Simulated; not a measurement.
# Geometry relaxation, with input and output: SnMo6Si (part 1 of 2)

SnMo6Si (16 atoms in the cell), computed with DFT PBE, scalar-relativistic, plane waves, PAW, no spin polarisation.

The structure derives from a Materials Project entry. It belongs to a series of runs on one base structure; here: 2 of 4 Si sites taken by Sn, cell and atoms relaxed.

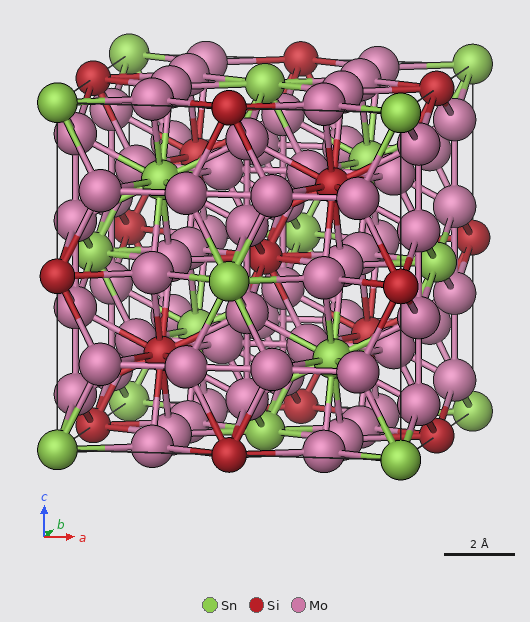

*The starting structure (ball-and-stick view of the cell 4 times as large as that of the calculation, set on its symmetry axes, seen slightly off an axis).*

Near neighbours in the crystal (not all of them lie inside the picture): Sn has 12 Mo at 2.80 Å; Si has 12 Mo at 2.80 Å; Mo has 2 Mo at 2.51 Å, 2 Si at 2.80 Å and 2 Sn at 2.80 Å.

**Input file**
```yaml
crystal:
  lattice:
    - [-5.0123032816, 5.0123032816, 0.0]
    - [0.0, 5.0123032816, -5.0123032816]
    - [-5.0123032816, 0.0, -5.0123032816]
  atoms:
    - { symbol: Sn, position: [0.75, 0.75, 0.75] }
    - { symbol: Si, position: [0.25, 0.25, 0.25] }
    - { symbol: Si, position: [0.5, 0.5, 0.5] }
    - { symbol: Sn, position: [0.0, 0.0, 1.0] }
    - { symbol: Mo, position: [0.875, 0.625, 0.125] }
    - { symbol: Mo, position: [0.375, 0.125, 0.625] }
    - { symbol: Mo, position: [0.125, 0.375, 0.875] }
    - { symbol: Mo, position: [0.625, 0.875, 0.375] }
    - { symbol: Mo, position: [0.625, 0.125, 0.875] }
    - { symbol: Mo, position: [0.125, 0.625, 0.375] }
    - { symbol: Mo, position: [0.375, 0.875, 0.125] }
    - { symbol: Mo, position: [0.875, 0.375, 0.625] }
    - { symbol: Mo, position: [0.875, 0.125, 0.375] }
    - { symbol: Mo, position: [0.375, 0.625, 0.875] }
    - { symbol: Mo, position: [0.625, 0.375, 0.125] }
    - { symbol: Mo, position: [0.125, 0.875, 0.625] }
basis:
  ecutwfc: 420
kpoints:
  mp_grid: { grid: [6, 6, 6] }
hamiltonian:
  xc: pbe
scf:
  occupations: { method: gaussian, width: 0.1 }
output:
  forces: true
  stress: true
  eigenvalues: true
relax:
  adjacent_minimum: "off"
  f_tol: 0.015
  max_steps: 60
  cell: { stress_tol: 0.15 }
```

Run as:
```bash
dft run input.yaml --threads 2 --pin off --max-ram 5120MiB --backend cpu --events-out ev --progress --plain --runs-dir out
```

**The program's output**
```
Engine: dft, x86_64-unknown-linux-gnu
Pseudopotentials: kind: paw
Pseudopotential: Sn, paw, valence charge 14, recommended cutoff 420 eV (normal), Sn.paw
Pseudopotential: Si, paw, valence charge 4, recommended cutoff 420 eV (normal), Si.paw
Pseudopotential: Mo, paw, valence charge 14, recommended cutoff 420 eV (normal), Mo.paw
Functional definition: PBE
  parameter kappa = 0.804
  parameter beta = 0.06672455060314922
  exchange = pbe_x(kappa = kappa, mu = beta*pi^2/3)
  correlation = pbe_c(beta = beta)
Crystal: 16 atoms, lattice volume = 251.850 Å³
Basis set: ecut = 420 eV, 4957 PW (Γ), exchange–correlation on 96×96×96 points (8 copies of the dense FFT grid, shifted against one another)
Bands: 123, of which v1, the nominal top of the filled ones, is band 102 counted from 1 (101 counted from 0)
Symmetry: 24 space group operations
Space group: F4132 (ITA 210), of the structure as read, at distance tolerance 6.3e-5 Å
k-points: 16 of 216 (time reversal used)
Non-local potential: Sn, projectors of the file, l = 0: 2, l = 1: 2, l = 2: 2, l = 3: 2
Non-local potential: Si, projectors of the file, l = 0: 2, l = 1: 2, l = 2: 2
Non-local potential: Mo, projectors of the file, l = 0: 3, l = 1: 2, l = 2: 2, l = 3: 1
PAW form: soft (Blöchl's): semilocal exchange-correlation on the pseudo side does not see the compensation charge
PAW one-centre angular grid: Sn, 590 points (default); XC on 64 Gauss nodes
PAW one-centre angular grid: Si, 110 points (default); XC on 64 Gauss nodes
PAW one-centre angular grid: Mo, 590 points (default); XC on 64 Gauss nodes
Initial density: superposition of atomic densities (neutral atoms: chi_scale 0, normalization atom), corrected by the library's trained network
Initial wavefunctions: pseudopotential atomic-orbital guess
Functional: x = pbe(κ = 0.804, μ = 0.2195149727645171), c = pbe(β = 0.06672455060314922)
SCF iter   1: F=—  HF=-72793.647427 eV  |F-HF|=—  |Δ(HF+E_count)|=         —  Δρ=5.30e-3  dr2=3.96e-2  ethr=1.77e-3  ⟨swp⟩=5.9  Hψ=6901  notcnv=0
preconditioner: auto → Kerker (q_TF=auto, 2.634 Å⁻¹)  [metal: Δε(μ)=0.071 eV  Ē_g=8.315 eV  σ=0.100 eV  W_gap=0.36  n_scr=64 (ndim 8)  ℏωp=24.3 eV  f_vac=0.000  D(μ)=7.86/eV (n_scr^D=58)]
SCF iter   2: F=—  HF=-72793.644774 eV  |F-HF|=—  |Δ(HF+E_count)|=   2.65e-3  Δρ=2.91e-3  dr2=1.21e-2  ethr=1.94e-5  ⟨swp⟩=2.9  Hψ=3623  notcnv=0
SCF iter   3: F=—  HF=-72793.643074 eV  |F-HF|=—  |Δ(HF+E_count)|=   1.70e-3  Δρ=3.92e-4  dr2=1.98e-4  ethr=5.91e-6  ⟨swp⟩=2.4  Hψ=2977  notcnv=0
SCF iter   4: F=—  HF=-72793.643055 eV  |F-HF|=—  |Δ(HF+E_count)|=   1.89e-5  Δρ=9.65e-5  dr2=1.46e-5  ethr=9.69e-8  ⟨swp⟩=2.4  Hψ=3114  notcnv=0
SCF iter   5: F=—  HF=-72793.642647 eV  |F-HF|=—  |Δ(HF+E_count)|=   4.08e-4  Δρ=1.94e-5  dr2=6.88e-7  ethr=7.18e-9  ⟨swp⟩=2.0  Hψ=2552  notcnv=0
SCF iter   6: F=-72793.642647 eV  HF=-72793.642647 eV  |F-HF|=2.41e-8  |Δ(HF+E_count)|=   2.87e-8  Δρ=4.27e-6  dr2=4.91e-8  ethr=4.90e-11  ⟨swp⟩=8.6  Hψ=7815  notcnv=0
SCF 1 converged in 6 iterations: F = -72793.642647 eV  dr2 = 4.91e-8
  greatest PAW one-centre occupation: 0.998 electrons in one spin orbital (limit 2), on the Mo atom at site 12 (counted from 0), in its partial waves of l = 0
relax step   1: F+E_penalty+E_count = -72793.64264740 eV  Δ(F+E_penalty+E_count) = +0.000e0 eV  max|allowed force component| = 8.926e-1 eV/Å  Δτ_max = 0.0000 Å  P = +0.742 GPa  Ω = 251.850 Å³  (6 SCF iters, dr2 threshold 1.00e-7 eV, accepted)
Crystal: 16 atoms, lattice volume = 253.874 Å³
Initial density: handed on by an earlier stage of this run
Initial wavefunctions: those handed on with the density
iter 1 solved again at ethr=8.71e-4 eV; its pass at ethr=3.10e-3 eV (dr2=1.78e0 eV) is discarded
SCF iter   1: F=—  HF=-72793.659711 eV  |F-HF|=—  |Δ(HF+E_count)|=         —  Δρ=2.28e-2  dr2=1.79e0  ethr=8.71e-4  ⟨swp⟩=1.0  Hψ=9719  notcnv=0
preconditioner: auto → Kerker (q_TF=auto, 2.631 Å⁻¹)  [metal: Δε(μ)=0.012 eV  Ē_g=8.187 eV  σ=0.100 eV  W_gap=0.07  n_scr=64 (ndim 8)  ℏωp=24.2 eV  f_vac=0.000  D(μ)=10.22/eV (n_scr^D=64)]
SCF iter   2: F=—  HF=-72793.536639 eV  |F-HF|=—  |Δ(HF+E_count)|=   1.23e-1  Δρ=1.42e-2  dr2=8.81e-1  ethr=8.71e-4  ⟨swp⟩=1.0  Hψ=1968  notcnv=0
SCF iter   3: F=—  HF=-72793.400580 eV  |F-HF|=—  |Δ(HF+E_count)|=   1.36e-1  Δρ=1.97e-3  dr2=1.75e-2  ethr=4.32e-4  ⟨swp⟩=2.0  Hψ=3006  notcnv=0
SCF iter   4: F=—  HF=-72793.396997 eV  |F-HF|=—  |Δ(HF+E_count)|=   3.58e-3  Δρ=3.84e-4  dr2=4.31e-4  ethr=8.58e-6  ⟨swp⟩=2.0  Hψ=2882  notcnv=0
SCF iter   5: F=—  HF=-72793.396491 eV  |F-HF|=—  |Δ(HF+E_count)|=   5.06e-4  Δρ=1.02e-4  dr2=3.84e-5  ethr=2.11e-7  ⟨swp⟩=2.0  Hψ=2631  notcnv=0
SCF iter   6: F=-72793.396478 eV  HF=-72793.396479 eV  |F-HF|=7.77e-7  |Δ(HF+E_count)|=   1.19e-5  Δρ=2.70e-5  dr2=1.51e-6  ethr=7.84e-10  ⟨swp⟩=7.9  Hψ=8972  notcnv=0
SCF 2 converged in 6 iterations: F = -72793.396478 eV  dr2 = 1.51e-6
  greatest PAW one-centre occupation: 0.998 electrons in one spin orbital (limit 2), on the Mo atom at site 15 (counted from 0), in its partial waves of l = 0
relax step   2: F+E_penalty+E_count = -72793.39647800 eV  Δ(F+E_penalty+E_count) = +2.462e-1 eV  max|allowed force component| = 1.102e0 eV/Å  Δτ_max = 0.1950 Å  P = +2.581 GPa  Ω = 253.874 Å³  energy of the carried Pulay correction = -7.909e-4 eV  (6 SCF iters, dr2 threshold 1.60e-6 eV, rejected (line search))
Crystal: 16 atoms, lattice volume = 254.469 Å³
iter 1 solved again at ethr=2.71e-4 eV; its pass at ethr=3.10e-3 eV (dr2=5.53e-1 eV) is discarded
SCF iter   1: F=—  HF=-72794.415084 eV  |F-HF|=—  |Δ(HF+E_count)|=         —  Δρ=1.31e-2  dr2=5.64e-1  ethr=2.71e-4  ⟨swp⟩=1.0  Hψ=8677  notcnv=0
preconditioner: auto → Kerker (q_TF=auto, 2.630 Å⁻¹)  [metal: Δε(μ)=0.012 eV  Ē_g=8.311 eV  σ=0.100 eV  W_gap=0.07  n_scr=64 (ndim 8)  ℏωp=24.2 eV  f_vac=0.000  D(μ)=7.75/eV (n_scr^D=58)]
SCF iter   2: F=—  HF=-72794.377842 eV  |F-HF|=—  |Δ(HF+E_count)|=   3.72e-2  Δρ=8.12e-3  dr2=2.81e-1  ethr=2.71e-4  ⟨swp⟩=1.0  Hψ=1968  notcnv=0
SCF iter   3: F=—  HF=-72794.335680 eV  |F-HF|=—  |Δ(HF+E_count)|=   4.22e-2  Δρ=1.15e-3  dr2=4.52e-3  ethr=1.38e-4  ⟨swp⟩=2.0  Hψ=2722  notcnv=0
SCF iter   4: F=—  HF=-72794.334767 eV  |F-HF|=—  |Δ(HF+E_count)|=   9.13e-4  Δρ=1.79e-4  dr2=1.71e-4  ethr=2.22e-6  ⟨swp⟩=2.0  Hψ=2652  notcnv=0
SCF iter   5: F=—  HF=-72794.334724 eV  |F-HF|=—  |Δ(HF+E_count)|=   4.30e-5  Δρ=4.85e-5  dr2=8.67e-6  ethr=8.40e-8  ⟨swp⟩=2.0  Hψ=2844  notcnv=0
SCF iter   6: F=—  HF=-72794.334295 eV  |F-HF|=—  |Δ(HF+E_count)|=   4.29e-4  Δρ=1.19e-5  dr2=3.14e-7  ethr=4.25e-9  ⟨swp⟩=2.0  Hψ=2833  notcnv=0
SCF iter   7: F=—  HF=-72794.334295 eV  |F-HF|=—  |Δ(HF+E_count)|=   1.63e-7  Δρ=2.87e-6  dr2=2.61e-8  ethr=1.54e-10  ⟨swp⟩=2.0  Hψ=2839  notcnv=0
SCF iter   8: F=-72794.334295 eV  HF=-72794.334295 eV  |F-HF|=3.93e-10  |Δ(HF+E_count)|=   8.03e-9  Δρ=4.58e-7  dr2=6.79e-10  ethr=1.00e-12  ⟨swp⟩=5.2  Hψ=7989  notcnv=0
SCF 3 converged in 8 iterations: F = -72794.334295 eV  dr2 = 6.79e-10
  greatest PAW one-centre occupation: 0.998 electrons in one spin orbital (limit 2), on the Mo atom at site 14 (counted from 0), in its partial waves of l = 0
relax step   3: F+E_penalty+E_count = -72794.33429505 eV  Δ(F+E_penalty+E_count) = -6.916e-1 eV  max|allowed force component| = 4.357e-2 eV/Å  Δτ_max = 0.0883 Å  P = -1.983 GPa  Ω = 254.469 Å³  energy of the carried Pulay correction = -1.022e-3 eV  (8 SCF iters, accepted)
Crystal: 16 atoms, lattice volume = 252.119 Å³
iter 1 solved again at ethr=1.53e-6 eV; its pass at ethr=3.10e-3 eV (dr2=3.11e-3 eV) is discarded
SCF iter   1: F=—  HF=-72794.350391 eV  |F-HF|=—  |Δ(HF+E_count)|=         —  Δρ=8.67e-4  dr2=3.17e-3  ethr=1.53e-6  ⟨swp⟩=2.9  Hψ=8715  notcnv=0
preconditioner: auto → Kerker (q_TF=auto, 2.634 Å⁻¹)  [metal: Δε(μ)=0.023 eV  Ē_g=8.290 eV  σ=0.100 eV  W_gap=0.13  n_scr=64 (ndim 8)  ℏωp=24.3 eV  f_vac=0.000  D(μ)=7.68/eV (n_scr^D=58)]
SCF iter   2: F=—  HF=-72794.350102 eV  |F-HF|=—  |Δ(HF+E_count)|=   2.89e-4  Δρ=5.36e-4  dr2=1.42e-3  ethr=1.53e-6  ⟨swp⟩=1.1  Hψ=1972  notcnv=0
SCF iter   3: F=—  HF=-72794.349460 eV  |F-HF|=—  |Δ(HF+E_count)|=   6.42e-4  Δρ=6.52e-5  dr2=4.00e-5  ethr=6.96e-7  ⟨swp⟩=2.0  Hψ=2674  notcnv=0
iter 4 did not close the SCF: its close was put off for the readings that it lacked (scf_convergence_deferred on its scf_iter line)
SCF iter   4: F=-72794.349450 eV  HF=-72794.349451 eV  |F-HF|=9.26e-7  |Δ(HF+E_count)|=   9.44e-6  Δρ=1.79e-5  dr2=1.27e-6  ethr=1.96e-8  ⟨swp⟩=2.0  Hψ=2652  notcnv=0
iter 5 did not close the SCF: its close was put off for the readings that it lacked (scf_convergence_deferred on its scf_iter line)
SCF iter   5: F=-72794.349450 eV  HF=-72794.349450 eV  |F-HF|=3.48e-8  |Δ(HF+E_count)|=   2.69e-7  Δρ=3.43e-6  dr2=4.99e-8  ethr=6.21e-10  ⟨swp⟩=2.0  Hψ=2678  notcnv=0
SCF iter   6: F=-72794.349450 eV  HF=-72794.349450 eV  |F-HF|=7.13e-10  |Δ(HF+E_count)|=   1.18e-8  Δρ=6.21e-7  dr2=1.00e-9  ethr=2.45e-11  ⟨swp⟩=1.1  Hψ=4714  notcnv=0
SCF 4 converged in 6 iterations: F = -72794.349450 eV  dr2 = 1.00e-9
relax step   4: F+E_penalty+E_count = -72794.34945045 eV  Δ(F+E_penalty+E_count) = -1.516e-2 eV  max|allowed force component| = 2.156e-2 eV/Å  Δτ_max = 0.0051 Å  P = +0.196 GPa  Ω = 252.119 Å³  energy of the carried Pulay correction = -1.053e-4 eV  (6 SCF iters, dr2 threshold 1.60e-6 eV, accepted)
Crystal: 16 atoms, lattice volume = 252.299 Å³
iter 1 solved again at ethr=1.26e-7 eV; its pass at ethr=3.10e-3 eV (dr2=2.56e-4 eV) is discarded
SCF iter   1: F=—  HF=-72794.350300 eV  |F-HF|=—  |Δ(HF+E_count)|=         —  Δρ=2.68e-4  dr2=2.54e-4  ethr=1.26e-7  ⟨swp⟩=2.1  Hψ=7447  notcnv=0
preconditioner: auto → Kerker (q_TF=auto, 2.633 Å⁻¹)  [metal: Δε(μ)=0.002 eV  Ē_g=8.291 eV  σ=0.100 eV  W_gap=0.01  n_scr=64 (ndim 8)  ℏωp=24.3 eV  f_vac=0.000  D(μ)=7.67/eV (n_scr^D=58)]
SCF iter   2: F=—  HF=-72794.350274 eV  |F-HF|=—  |Δ(HF+E_count)|=   2.56e-5  Δρ=1.67e-4  dr2=1.26e-4  ethr=1.24e-7  ⟨swp⟩=1.0  Hψ=1968  notcnv=0
SCF iter   3: F=—  HF=-72794.350245 eV  |F-HF|=—  |Δ(HF+E_count)|=   2.92e-5  Δρ=2.29e-5  dr2=2.06e-6  ethr=6.19e-8  ⟨swp⟩=2.0  Hψ=2674  notcnv=0
SCF iter   4: F=—  HF=-72794.349845 eV  |F-HF|=—  |Δ(HF+E_count)|=   4.00e-4  Δρ=4.83e-6  dr2=9.70e-8  ethr=1.01e-9  ⟨swp⟩=2.0  Hψ=2665  notcnv=0
iter 5 did not close the SCF: its close was put off for the readings that it lacked (scf_convergence_deferred on its scf_iter line)
SCF iter   5: F=-72794.349845 eV  HF=-72794.349845 eV  |F-HF|=4.10e-9  |Δ(HF+E_count)|=   2.52e-8  Δρ=1.26e-6  dr2=5.92e-9  ethr=4.76e-11  ⟨swp⟩=2.0  Hψ=2619  notcnv=0
SCF iter   6: F=-72794.349845 eV  HF=-72794.349845 eV  |F-HF|=7.28e-11  |Δ(HF+E_count)|=   1.37e-9  Δρ=2.42e-7  dr2=1.61e-10  ethr=2.90e-12  ⟨swp⟩=1.1  Hψ=4708  notcnv=0
SCF 5 converged in 6 iterations: F = -72794.349845 eV  dr2 = 1.61e-10
relax step   5: F+E_penalty+E_count = -72794.34984505 eV  Δ(F+E_penalty+E_count) = -3.946e-4 eV  max|allowed force component| = 1.690e-3 eV/Å  Δτ_max = 0.0021 Å  P = -0.004 GPa  Ω = 252.299 Å³  energy of the carried Pulay correction = -1.762e-4 eV  (6 SCF iters, dr2 threshold 9.62e-8 eV, accepted)
Initial wavefunctions: pseudopotential atomic-orbital guess (no wavefunctions were taken with the density)
iter 1 solved again at ethr=1.19e-7 eV; its pass at ethr=3.10e-3 eV (dr2=2.43e-4 eV) is discarded
SCF iter   1: F=—  HF=-72794.350376 eV  |F-HF|=—  |Δ(HF+E_count)|=         —  Δρ=5.27e-5  dr2=1.47e-7  ethr=1.19e-7  ⟨swp⟩=3.9  Hψ=11810  notcnv=0
preconditioner: auto → Kerker (q_TF=auto, 2.633 Å⁻¹)  [metal: Δε(μ)=0.002 eV  Ē_g=8.290 eV  σ=0.100 eV  W_gap=0.01  n_scr=64 (ndim 8)  ℏωp=24.3 eV  f_vac=0.000  D(μ)=7.67/eV (n_scr^D=58)]
SCF iter   2: F=—  HF=-72794.349966 eV  |F-HF|=—  |Δ(HF+E_count)|=   4.10e-4  Δρ=2.68e-5  dr2=3.80e-8  ethr=7.20e-11  ⟨swp⟩=2.9  Hψ=3872  notcnv=0
iter 3 did not close the SCF: its close was put off for the readings that it lacked (scf_convergence_deferred on its scf_iter line)
SCF iter   3: F=-72794.349969 eV  HF=-72794.349969 eV  |F-HF|=1.46e-10  |Δ(HF+E_count)|=   3.34e-6  Δρ=4.66e-7  dr2=2.23e-10  ethr=1.86e-11  ⟨swp⟩=1.0  Hψ=1968  notcnv=0
iter 4 did not close the SCF: its close was put off for the readings that it lacked (scf_convergence_deferred on its scf_iter line)
SCF iter   4: F=-72794.349969 eV  HF=-72794.349969 eV  |F-HF|=4.37e-11  |Δ(HF+E_count)|=  3.49e-10  Δρ=1.40e-7  dr2=3.96e-11  ethr=1.00e-12  ⟨swp⟩=1.0  Hψ=1968  notcnv=0
iter 5 did not close the SCF: its close was put off for the readings that it lacked (scf_convergence_deferred on its scf_iter line)
SCF iter   5: F=-72794.349969 eV  HF=-72794.349969 eV  |F-HF|=1.46e-11  |Δ(HF+E_count)|=  1.46e-11  Δρ=3.52e-8  dr2=4.01e-12  ethr=1.00e-12  ⟨swp⟩=1.0  Hψ=1968  notcnv=0
iter 6 did not close the SCF: its close was put off for the readings that it lacked (scf_convergence_deferred on its scf_iter line)
SCF iter   6: F=-72794.349969 eV  HF=-72794.349969 eV  |F-HF|=1.46e-11  |Δ(HF+E_count)|=  1.46e-11  Δρ=5.06e-9  dr2=9.14e-14  ethr=1.00e-12  ⟨swp⟩=1.0  Hψ=1968  notcnv=0
SCF iter   7: F=-72794.349969 eV  HF=-72794.349969 eV  |F-HF|=4.37e-11  |Δ(HF+E_count)|=  1.46e-11  Δρ=1.22e-9  dr2=5.26e-15  ethr=1.00e-12  ⟨swp⟩=1.0  Hψ=4000  notcnv=0
SCF 6 converged in 7 iterations: F = -72794.349969 eV  dr2 = 5.26e-15
  greatest PAW one-centre occupation: 0.998 electrons in one spin orbital (limit 2), on the Mo atom at site 8 (counted from 0), in its partial waves of l = 0
relax step   6: F+E_penalty+E_count = -72794.34996941 eV  Δ(F+E_penalty+E_count) = -1.244e-4 eV  max|allowed force component| = 1.684e-3 eV/Å  Δτ_max = 0.0000 Å  P = -0.008 GPa  Ω = 252.299 Å³  stress off target by 7.92e-3 GPa  SCF on the basis re-selected at this cell (its energy is not comparable with the rows above)  (7 SCF iters)
```

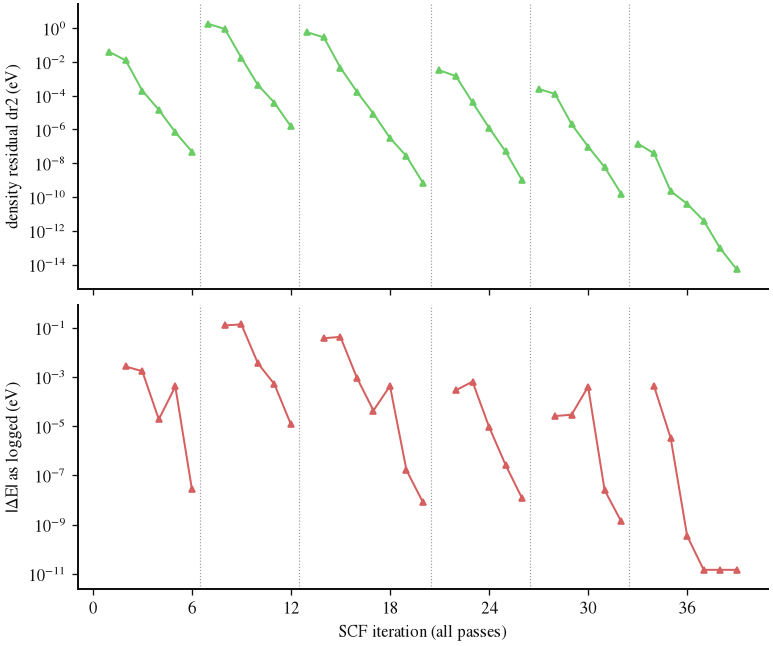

*Convergence of the self-consistent field: density residual dr2 and size of the energy change against the SCF iteration. The dotted lines part the SCF passes of the relaxation: geometry steps, rejected trials and re-solves on a re-selected basis.*

The 6 passes take 6 to 8 iterations each, 39 in all.

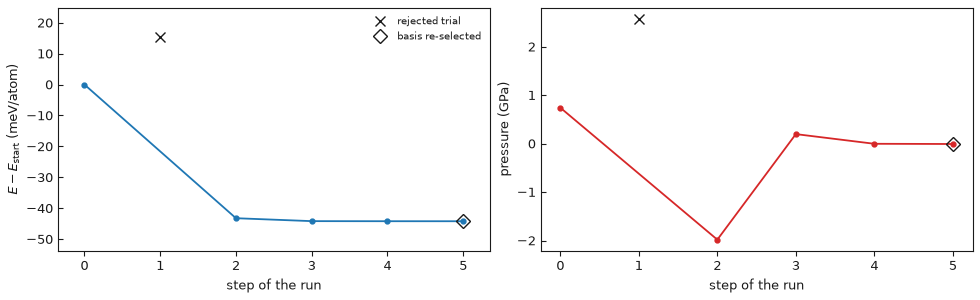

*Progress of the relaxation, step by step (the first geometry is step 0 here and step 1 in the log).*

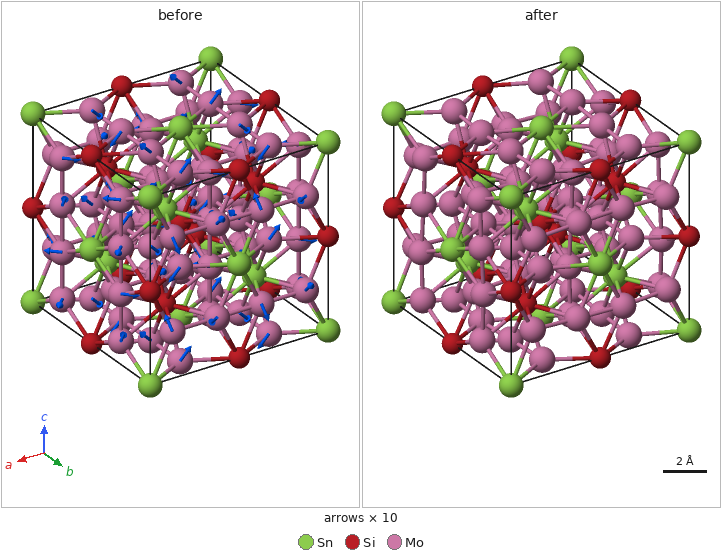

*Before (left) and after (right) the relaxation, at one scale (ball-and-stick view of the cell 4 times as large as that of the calculation, set on its symmetry axes, seen at an oblique angle). The blue arrows give the displacements, magnified 10 times.*

The energy falls by 44.2 meV per atom in 4 geometry steps. Largest force component: 0.89 eV/Å at the start, 0.0017 eV/Å at the end. The pressure goes from 0.74 to −0.01 GPa. The line search rejected the trial step at point 1 (counted from 0) and went back. The largest moves relative to the cell, 0.091 Å, are those of 12 atoms (Mo5, Mo6, Mo7, Mo8 and others). Si and Sn stay in place. Cell: a = b = c 10.025 → 10.031 Å (+0.1 %). Volume +0.2 %. Among the contacts that change: Sn1–Mo10 2.802 → 2.862 Å, Si2–Mo10 2.802 → 2.747 Å, Mo10–Mo11 2.506 → 2.511 Å. Among the angles that change: Mo13–Mo16–Mo14 180.0° → 175.8°, Si2–Mo16–Mo14 116.6° → 120.1°, Sn1–Mo16–Mo14 116.6° → 113.0°. The space group stays F4_132 (No. 210). A last SCF at the same geometry on a re-selected plane-wave basis shifts the energy by next to nothing (0.0 meV per atom). (Atoms are counted from 1 in the order of the input.)

```
basis re-selected at this cell: Δ(F+E_penalty+E_count) = -1.244e-4 eV, ΔP = -0.004 GPa vs the last step (what re-selecting the basis moved, of the pressure what is left beyond the Pulay correction that the steps carried, after the strain that the cell walked since its last selection, with what the two solves' SCF thresholds leave and, on support functions, any second-order correction that the steps lacked; it is no measure of the basis error at this ecutwfc). This SCF's stress stands 7.92e-3 GPa from its target on what of the cell is left free (relax.cell.stress_tol is 1.50e-1 GPa) and its largest allowed force component is 1.68e-3 eV/Å (relax.f_tol is 1.50e-2 eV/Å): within both
SCF converged after 7 iterations
Free energy (F): -72794.349969 eV
Harris-Foulkes:  -72794.349969 eV  (|F-HF|=4.37e-11)
Internal energy: -72794.311597 eV  (E = F + TS)
E sigma→0 (E₀):  -72794.330783 eV
Entropy (-TS):   -0.038373 eV (-2.398 meV/atom)
Fermi energy:    19.438285 eV
```

The PBE cell relaxation behind this (16 atoms in its input) took 2.2 min of wall time on 2 threads of Intel Xeon Platinum 8259CL (Skylake/Cascade Lake), with a peak memory of 0.97 GiB. The host was shared, so the time is rough. The program was a development build.
